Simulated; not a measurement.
# Charge states of Mg_i in MgH₂

A Mg interstitial, placed in a void with 6 neighbours (Mg_i) in MgH₂ (Pbcn), in a supercell of 96 atoms. The energies are PBEsol results of an electronic-structure code. Zero on the horizontal axis is the valence edge.

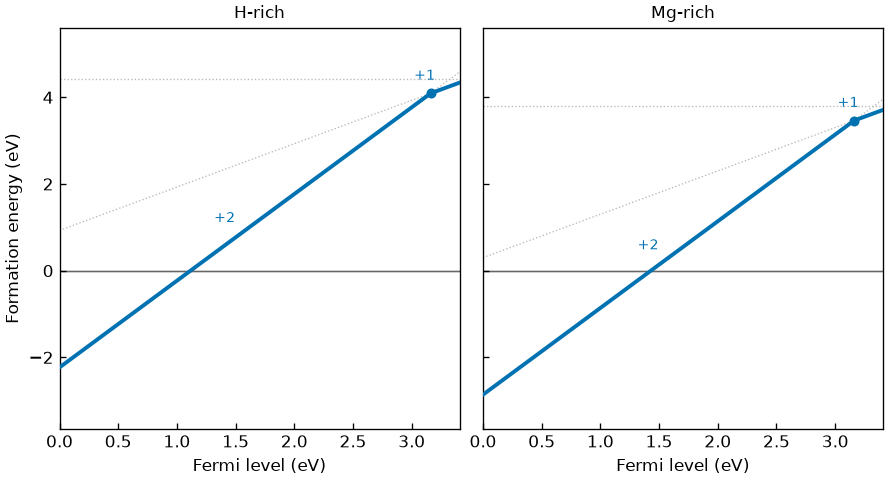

From the valence edge to the conduction edge the lowest charge state goes +2 → +1. The transition level is ε(+2/+1) = 3.16 eV above the valence edge. ε(+1/0) lies less than 0.2 eV outside the gap, too little to rule it out inside. Going from H-rich to Mg-rich conditions lowers all formation energies by 0.63 eV and leaves the transition levels where they are. Dotted lines continue the other charge states. Under H-rich and Mg-rich conditions the energy falls below zero for some positions of the Fermi level, where the crystal would take up the defect by itself. Each limit is set by that element alone; where another compound of these elements is stable, the true range is narrower. Charge states from +2 to −1 were run. In charge state −1 carriers would sit in a band of the host, so it is left out. Only this site was run; in some charge states another one may be lower. Charged states carry corrections for the periodic images and the potential's zero, of up to 1.06 eV. PBEsol gives a gap of 3.41 eV, probably less than the measured one, and it can misplace deep levels by an eV or more. Whether MgH₂ takes this structure at room conditions isn't tested here.

Unless a measurement is named, the values are calculated.

Wall times in the study that this comes from, which may hold more runs than are used here, all on 4 threads of Arm Neoverse V1, shared host:

| run | level | formula | atoms | charge | k-mesh | cutoff | wall time |
| --- | --- | --- | --- | --- | --- | --- | --- |
| cell relaxation | PBEsol | MgH2 | 12 | 0 | 6×5×6 | 420 eV | 7.1 s |
| DFPT phonons | PBEsol | MgH2 | 12 | 0 | 6×5×5 | 420 eV | 86 s |
| relaxation of atoms | PBEsol, spin-polarised | Mg33H64 | 97 | -1 | 1×1×1 | 420 eV | 83 s |
| relaxation of atoms | PBEsol | Mg33H64 | 97 | 0 | 1×1×1 | 420 eV | 35 s |
| relaxation of atoms | PBEsol, spin-polarised | Mg33H64 | 97 | +1 | 1×1×1 | 420 eV | 62 s |
| relaxation of atoms | PBEsol | Mg33H64 | 97 | +2 | 1×1×1 | 420 eV | 26 s |
| relaxation of atoms and bands | PBEsol | MgH2 | 24 | 0 | 2×1×2 | 420 eV | 51 s |
| SCF and fields at the nuclei, from a saved state | PBEsol, spin-polarised | Mg33H64 | 97 | -1 | 2×2×2 | 420 eV | 3.4 min |
| SCF, from a saved state | PBEsol | Mg33H64 | 97 | 0 | 2×2×2 | 420 eV | 86 s |
| SCF and fields at the nuclei, from a saved state | PBEsol, spin-polarised | Mg33H64 | 97 | +1 | 2×2×2 | 420 eV | 3.3 min |
| SCF, from a saved state | PBEsol | Mg33H64 | 97 | +2 | 2×2×2 | 420 eV | 91 s |
| SCF and bands | PBEsol | MgH2 | 24 | 0 | 4×2×4 | 420 eV | 50 s |
| place-levels (post-processing) | PBEsol | Mg33H64 | 97 | 0 | – | – | 0.36 s |

Each time is that of one step. Some steps read the files of earlier runs, which need not all be listed here.
